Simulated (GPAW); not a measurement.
**BaTiO3: what the settings do to the optical spectrum**

Settings are changed, step by step, from a base run on BaTiO3.

Main program and level: GPAW 26.7.0; DFT, PBE, plane-wave PAW (GPAW data sets), scalar-relativistic, RPA, optical limit.

### 1. The starting structure

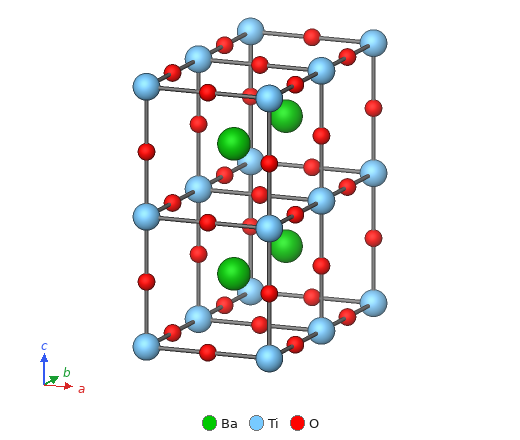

The cell as given, slightly off an axis (barium green, titanium blue, oxygen red). 1×2×2 cells are drawn. Some periodic images of atoms are drawn too.

Structure file:

```xyz
5
Lattice="4.0060 0.0000 0.0000 0.0000 4.0060 0.0000 0.0000 0.0000 4.0060" Properties=species:S:1:pos:R:3 pbc="T T T"
Ba    2.0030    2.0030    2.0030
Ti    0.0000    0.0000    0.0000
O     0.0000    0.0000    2.0030
O     0.0000    2.0030    0.0000
O     2.0030    0.0000    0.0000
```

### 2. Bands for the response

At the fixed density, many empty bands are solved on the mesh of the response, since the spectrum sums over them.

This step: DFT, PBE, plane-wave PAW (GPAW data sets), scalar-relativistic, bands at fixed density (GPAW 26.7.0).

nscf.py

```python
from ase.dft.bandgap import bandgap
from gpaw import GPAW, FermiDirac

calc = GPAW('gs.gpw').fixed_density(kpts={'size': (8, 8, 8), 'gamma': True}, nbands=62, convergence={'bands': 56},
                                    occupations=FermiDirac(0.001), txt='nscf.txt')
print('gap (eV)', bandgap(calc, output=None)[0])
print('direct gap (eV)', bandgap(calc, direct=True, output=None)[0])
print('top band over the Fermi level (eV)', min(calc.get_eigenvalues(kpt=k)[55] for k in range(len(calc.get_ibz_k_points()))) - calc.get_fermi_level())
calc.write('full.gpw', mode='all')
```

Command:

```console
$ OMP_NUM_THREADS=1 python nscf.py
```

Numbers of over 12 decimals in the logs are rounded to 6 here.

Output:

```text
Diagonalizing LCAO Hamiltonian
Converting LCAO to pw mode
convergence criteria:
- Maximum integral of absolute [eigenst]ate change: 4e-08 eV^2 / valence electron
maximum number of iterations: 150

SCF iterations
|iter     |      energy | eigst |  dens |
|iter:   1||             | +3.40 |       |
|iter:   2||             | +2.20 |       |
|iter:   3||             | +1.00 |       |
[...]
|iter:  11||             | -6.45 |       |
|iter:  12||             | -7.13 |       |
|iter:  13||             | -7.51c|       |
SCF steps: 13
  __  _  _
 | _ |_)|_||  |
 |__||  | ||/\| - 26.7.0

Versions:
  Python: 3.12.14
  ASE:    3.29.0
  Numpy:  2.5.5
  Scipy:  1.18.1
  Libxc:  7.0.0

Input parameters:
  mode=PW(ecut=550.0),
  convergence={'bands': 56},
  gpts=array([24, 24, 24]),
  kpts=MonkhorstPack(size=(8, 8, 8), gamma=True),
  maxiter=150,
  nbands=62,
  occupations=Occupations(name='fermi-dirac', width=0.001, fixmagmom=False),
  parallel={},
  xc=XC(name='PBE')

--- standard output ---
gap (eV) 1.777606
direct gap (eV) 1.907782
top band over the Fermi level (eV) 29.430534
```

Wall time 79 s (1 thread of Arm Neoverse V2, shared host); peak memory 0.26 GiB.

This step gave:

```
gap on the k-mesh      : 1.778 eV
direct gap on the mesh : 1.908 eV
```

### 3. Dielectric function, RPA

Transitions between filled and empty bands, summed over the zone, give the optical response, so mesh, band count and broadening shape it.

The induced potential is part of this response.

This step: DFT, PBE, plane-wave PAW (GPAW data sets), scalar-relativistic, RPA, optical limit (GPAW 26.7.0).

df.py

```python
from gpaw.response.df import DielectricFunction

df = DielectricFunction('full.gpw', frequencies={'type': 'nonlinear', 'domega0': 0.03, 'omega2': 8},
                        ecut=70,
                        eta=0.12,
                        nbands=56,
                        txt='df.txt')
for direction in ['x']:
    df.get_dielectric_function(xc='RPA', direction=direction, filename=f'df_{direction}.csv')
```

Command:

```console
$ OMP_NUM_THREADS=1 python df.py
```

Output:

```text
Using integrator: PointIntegrator
NonLinearFrequencyDescriptor(from 0.000 to 90.926 eV, 532 points)
Nonperiodic BCs:  [False False False]
Using integrator: PointIntegrator
NonLinearFrequencyDescriptor(from 0.000 to 90.926 eV, 532 points)
Nonperiodic BCs:  [False False False]

Calculating chi0 body with:
    Ground state adapter containing:
    Number of spins: 1
    Number of kpoints: 512
    Number of irreducible kpoints: 35
    Number of completely occupied states: 20
    Number of partially occupied states: 20

    Linear response parametrization:
    q_c: [0.0, 0.0, 0.0]
[...]
Calculating chi0 optical extensions with:
    Ground state adapter containing:
    Number of spins: 1
    Number of kpoints: 512
    Number of irreducible kpoints: 35
    Number of completely occupied states: 20
    Number of partially occupied states: 20

    Linear response parametrization:
    Number of frequency points: 532
    Planewave cutoff: 70.0
    Number of bands: 56
    Number of planewaves: 81
    Broadening (eta): 0.12
Integrating chi0 head and wings.

Symmetries of q_c:
    Direct symmetries (Uq -> q): 48
    Indirect symmetries (TUq -> q): 0
In total 48 allowed symmetries.

35 groups of equivalent kpoints. 93.1640625% reduction.

Integral kind: spectral function wings
```

It took 16 s on 1 thread; peak memory 0.46 GiB.

Read-outs, printed or worked out from the files:

| Item | Value |
| --- | --- |
| electronic dielectric constant ε∞, mean over x, y and z (by symmetry where fewer were run) | 6.073 |
| main peak of Im epsilon, first axis | 3.999 eV |

The Im ε, E ∥ x has structure finer than the step of the table below, so its rows give means over 1 eV, whole bins alone (the curve runs from 0 to 14.0 eV). Peaks (eV: height): 3.3: 5.36, 4.0: 7.46, 7.2: 4.71, 8.4: 4.65.

Values under the direct gap are tails of Lorentzian lines. The Im ε, E ∥ x by photon energy; means over each step:

| photon energy (eV) | Im ε, E ∥ x |
| --- | --- |
| 1 | 0.0760 |
| 2 | 0.722 |
| 3 | 3.53 |
| 4 | 6.33 |
| 5 | 3.70 |
| 6 | 2.90 |
| 7 | 4.21 |
| 8 | 3.81 |
| 9 | 4.30 |
| 10 | 3.74 |
| 11 | 2.74 |
| 12 | 1.81 |
| 13 | 0.914 |

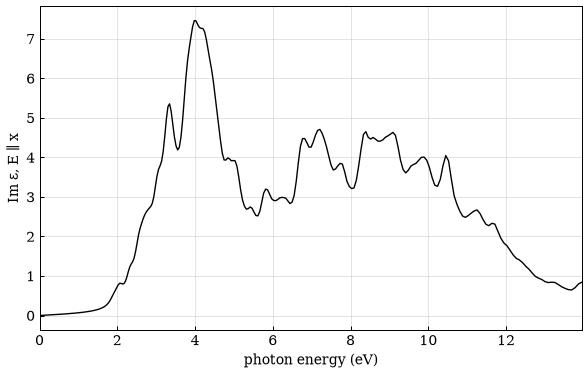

Im ε, E ∥ x, plotted against photon energy.

### 4. Scissors of 0.25 eV

The gap is opened by hand; the transitions move up and the static response falls.

df.py, as its differences from that of step 3:

```diff
@@ -6,2 +6,3 @@
                         nbands=56,
+                        eshift=0.25,
                         txt='df.txt')
```

Command:

```console
$ OMP_NUM_THREADS=1 python df.py
```

Output:

```text
Using integrator: PointIntegrator
NonLinearFrequencyDescriptor(from 0.000 to 90.926 eV, 532 points)
Nonperiodic BCs:  [False False False]
Using integrator: PointIntegrator
NonLinearFrequencyDescriptor(from 0.000 to 90.926 eV, 532 points)
Nonperiodic BCs:  [False False False]

Calculating chi0 body with:
    Ground state adapter containing:
    Number of spins: 1
    Number of kpoints: 512
    Number of irreducible kpoints: 35
    Number of completely occupied states: 20
    Number of partially occupied states: 20

    Linear response parametrization:
    q_c: [0.0, 0.0, 0.0]
[...]
Calculating chi0 optical extensions with:
    Ground state adapter containing:
    Number of spins: 1
    Number of kpoints: 512
    Number of irreducible kpoints: 35
    Number of completely occupied states: 20
    Number of partially occupied states: 20

    Linear response parametrization:
    Number of frequency points: 532
    Planewave cutoff: 70.0
    Number of bands: 56
    Number of planewaves: 81
    Broadening (eta): 0.12
Integrating chi0 head and wings.

Symmetries of q_c:
    Direct symmetries (Uq -> q): 48
    Indirect symmetries (TUq -> q): 0
In total 48 allowed symmetries.

35 groups of equivalent kpoints. 93.1640625% reduction.

Integral kind: spectral function wings
```

Run time: 16 s. Hardware: 1 thread; peak memory 0.46 GiB.

Numbers from this step:

* electronic dielectric constant ε∞, mean over x, y and z (by symmetry where fewer were run): 5.852
* main peak of Im epsilon, first axis: 4.255 eV

The Im ε has structure finer than the step of the table below, so its rows give means over 1 eV, whole bins alone (the curve runs from 0 to 14.0 eV). Peaks (eV: height): base run 3.3: 5.36, 4.0: 7.46, 7.2: 4.71, 8.4: 4.65; scissors of 0.25 eV 3.6: 5.36, 4.2: 7.49, 7.4: 4.69, 8.6: 4.65.

The runs together. The Im ε by photon energy; means over each step:

```csv
photon energy (eV),base run,scissors of 0.25 eV
1,0.0760,0.0574
2,0.722,0.420
3,3.53,2.63
4,6.33,5.96
5,3.70,4.65
6,2.90,2.86
7,4.21,3.87
8,3.81,3.76
9,4.30,4.48
10,3.74,3.75
11,2.74,3.05
12,1.81,2.09
13,0.914,1.07
```

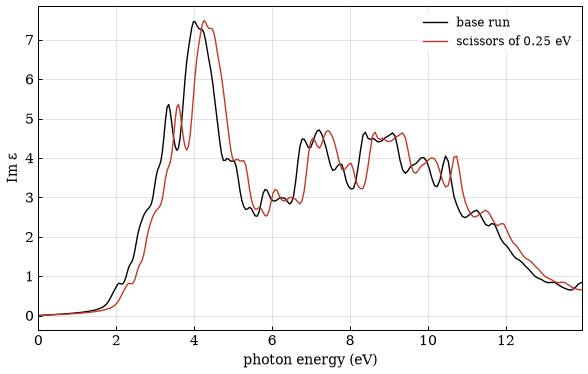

Im ε against photon energy.

ε∞ goes from 6.07 to 5.85 and the main peak goes from 4.00 to 4.25 eV, at about the same cost with the bands' step included (this step alone took 16 s, against 16 s).

### 5. Scissors of 0.5 eV

df.py, as its differences from that of step 4:

```diff
@@ -6,3 +6,3 @@
                         nbands=56,
-                        eshift=0.25,
+                        eshift=0.5,
                         txt='df.txt')
```

Command:

```console
$ OMP_NUM_THREADS=1 python df.py
```

Output:

```text
Using integrator: PointIntegrator
NonLinearFrequencyDescriptor(from 0.000 to 90.926 eV, 532 points)
Nonperiodic BCs:  [False False False]
Using integrator: PointIntegrator
NonLinearFrequencyDescriptor(from 0.000 to 90.926 eV, 532 points)
Nonperiodic BCs:  [False False False]

Calculating chi0 body with:
    Ground state adapter containing:
    Number of spins: 1
    Number of kpoints: 512
    Number of irreducible kpoints: 35
    Number of completely occupied states: 20
    Number of partially occupied states: 20

    Linear response parametrization:
    q_c: [0.0, 0.0, 0.0]
[...]
Calculating chi0 optical extensions with:
    Ground state adapter containing:
    Number of spins: 1
    Number of kpoints: 512
    Number of irreducible kpoints: 35
    Number of completely occupied states: 20
    Number of partially occupied states: 20

    Linear response parametrization:
    Number of frequency points: 532
    Planewave cutoff: 70.0
    Number of bands: 56
    Number of planewaves: 81
    Broadening (eta): 0.12
Integrating chi0 head and wings.

Symmetries of q_c:
    Direct symmetries (Uq -> q): 48
    Indirect symmetries (TUq -> q): 0
In total 48 allowed symmetries.

35 groups of equivalent kpoints. 93.1640625% reduction.

Integral kind: spectral function wings
```

The job ended after 16 s (1 thread; peak memory 0.46 GiB).

Read-outs, printed or worked out from the files:

| Property | Result |
| --- | --- |
| electronic dielectric constant ε∞, mean over x, y and z (by symmetry where fewer were run) | 5.654 |
| main peak of Im epsilon, first axis | 4.505 eV |

The Im ε has structure finer than the step of the table below, so its rows give means over 0.5 eV, whole bins alone (the curve runs from 0 to 14.0 eV). Peaks (eV: height): base run 3.34: 5.36, 3.98: 7.46, 7.21: 4.71, 8.39: 4.65; scissors of 0.5 eV 3.85: 5.34, 4.52: 7.47, 7.67: 4.70, 8.89: 4.65.

The runs together. Im ε against photon energy; means over each step:

```
photon energy (eV)  base run  scissors of 0.5 eV
               0.5    0.0299              0.0198
               1.0    0.0708              0.0440
               1.5     0.167              0.0814
               2.0     0.664               0.175
               2.5      1.82               0.671
               3.0      3.43                1.83
               3.5      4.83                3.44
               4.0      7.08                4.84
               4.5      5.59                7.09
               5.0      3.69                5.61
               5.5      2.69                3.70
               6.0      3.02                2.70
               6.5      3.27                3.02
               7.0      4.47                3.28
               7.5      4.01                4.47
               8.0      3.50                4.01
               8.5      4.47                3.51
               9.0      4.49                4.47
               9.5      3.79                4.49
              10.0      3.71                3.78
              10.5      3.51                3.72
              11.0      2.59                3.51
              11.5      2.39                2.59
              12.0      1.79                2.40
              12.5      1.25                1.79
              13.0     0.884                1.25
              13.5     0.715               0.886
```

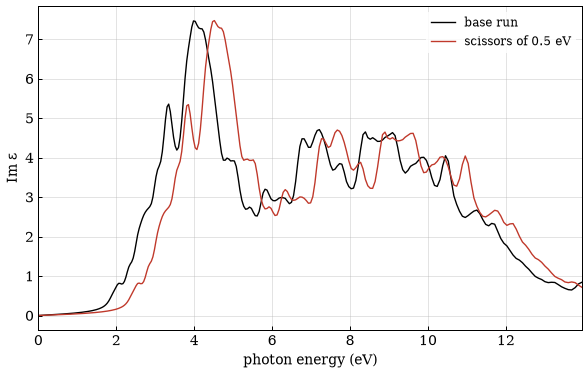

Im ε against photon energy.

ε∞ goes from 6.07 to 5.65 and the main peak goes from 4.00 to 4.50 eV, at about the same cost with the bands' step included (this step alone took 16 s, against 16 s).

### 6. Scissors of 0.75 eV

A scissors shift moves all empty bands up rigidly, as a cheap stand-in for the quasiparticle correction.

df.py, as its differences from that of step 5:

```diff
@@ -6,3 +6,3 @@
                         nbands=56,
-                        eshift=0.5,
+                        eshift=0.75,
                         txt='df.txt')
```

Command:

```console
$ OMP_NUM_THREADS=1 python df.py
```

Output:

```text
Using integrator: PointIntegrator
NonLinearFrequencyDescriptor(from 0.000 to 90.926 eV, 532 points)
Nonperiodic BCs:  [False False False]
Using integrator: PointIntegrator
NonLinearFrequencyDescriptor(from 0.000 to 90.926 eV, 532 points)
Nonperiodic BCs:  [False False False]

Calculating chi0 body with:
    Ground state adapter containing:
    Number of spins: 1
    Number of kpoints: 512
    Number of irreducible kpoints: 35
    Number of completely occupied states: 20
    Number of partially occupied states: 20

    Linear response parametrization:
    q_c: [0.0, 0.0, 0.0]
[...]
Calculating chi0 optical extensions with:
    Ground state adapter containing:
    Number of spins: 1
    Number of kpoints: 512
    Number of irreducible kpoints: 35
    Number of completely occupied states: 20
    Number of partially occupied states: 20

    Linear response parametrization:
    Number of frequency points: 532
    Planewave cutoff: 70.0
    Number of bands: 56
    Number of planewaves: 81
    Broadening (eta): 0.12
Integrating chi0 head and wings.

Symmetries of q_c:
    Direct symmetries (Uq -> q): 48
    Indirect symmetries (TUq -> q): 0
In total 48 allowed symmetries.

35 groups of equivalent kpoints. 93.1640625% reduction.

Integral kind: spectral function wings
```

It took 16 s on 1 thread; peak memory 0.46 GiB.

This step gave:

```
electronic dielectric constant ε∞, mean over x, y and z (by symmetry where fewer were run) : 5.474
main peak of Im epsilon, first axis                                                        : 4.756 eV
```

The Im ε has structure finer than the step of the table below, so its rows give means over 1 eV, whole bins alone (the curve runs from 0 to 14.0 eV). Peaks (eV: height): base run 3.3: 5.36, 4.0: 7.46, 7.2: 4.71, 8.4: 4.65; scissors of 0.75 eV 4.1: 5.36, 4.7: 7.49, 8.0: 4.71, 9.2: 4.63.

The runs together. Table of Im ε by photon energy; means over each step:

```csv
photon energy (eV),base run,scissors of 0.75 eV
1,0.0760,0.0371
2,0.722,0.132
3,3.53,1.25
4,6.33,4.14
5,3.70,6.35
6,2.90,3.20
7,4.21,3.15
8,3.81,4.24
9,4.30,3.99
10,3.74,4.14
11,2.74,3.61
12,1.81,2.49
13,0.914,1.52
```

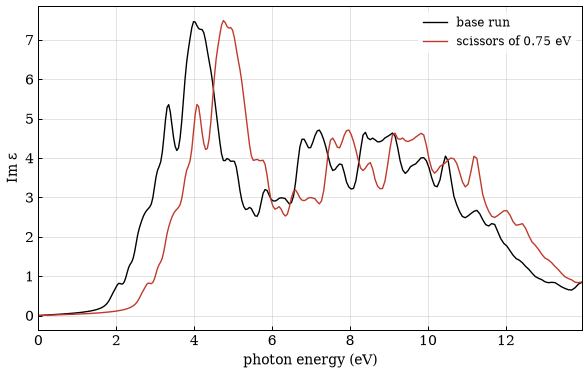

Im ε against photon energy.

ε∞ goes from 6.07 to 5.47 and the main peak goes from 4.00 to 4.76 eV, at about the same cost with the bands' step included (this step alone took 16 s, against 16 s).

### 7. Scissors of 1 eV

df.py, as its differences from that of step 6:

```diff
@@ -6,3 +6,3 @@
                         nbands=56,
-                        eshift=0.75,
+                        eshift=1,
                         txt='df.txt')
```

Command:

```console
$ OMP_NUM_THREADS=1 python df.py
```

Output:

```text
Using integrator: PointIntegrator
NonLinearFrequencyDescriptor(from 0.000 to 90.926 eV, 532 points)
Nonperiodic BCs:  [False False False]
Using integrator: PointIntegrator
NonLinearFrequencyDescriptor(from 0.000 to 90.926 eV, 532 points)
Nonperiodic BCs:  [False False False]

Calculating chi0 body with:
    Ground state adapter containing:
    Number of spins: 1
    Number of kpoints: 512
    Number of irreducible kpoints: 35
    Number of completely occupied states: 20
    Number of partially occupied states: 20

    Linear response parametrization:
    q_c: [0.0, 0.0, 0.0]
[...]
Calculating chi0 optical extensions with:
    Ground state adapter containing:
    Number of spins: 1
    Number of kpoints: 512
    Number of irreducible kpoints: 35
    Number of completely occupied states: 20
    Number of partially occupied states: 20

    Linear response parametrization:
    Number of frequency points: 532
    Planewave cutoff: 70.0
    Number of bands: 56
    Number of planewaves: 81
    Broadening (eta): 0.12
Integrating chi0 head and wings.

Symmetries of q_c:
    Direct symmetries (Uq -> q): 48
    Indirect symmetries (TUq -> q): 0
In total 48 allowed symmetries.

35 groups of equivalent kpoints. 93.1640625% reduction.

Integral kind: spectral function wings
```

Run time: 16 s. Hardware: 1 thread; peak memory 0.46 GiB.

Read-outs, printed or worked out from the files:

```
electronic dielectric constant ε∞, mean over x, y and z (by symmetry where fewer were run) : 5.311
main peak of Im epsilon, first axis                                                        : 5.000 eV
```

[end of part 1 of 2]

[Machine, clock and banner lines and Python warnings are left out of the logs.]

[Logs are printed without paths, hosts, clocks, repeated set-up lines and the standing remarks that a program may print on its own settings, such as how far it seeks lower states.]

[Hosts, paths, dates, database ids (printed as entryN), source tags and the programs' standing remarks are cut or masked in the printed files.]
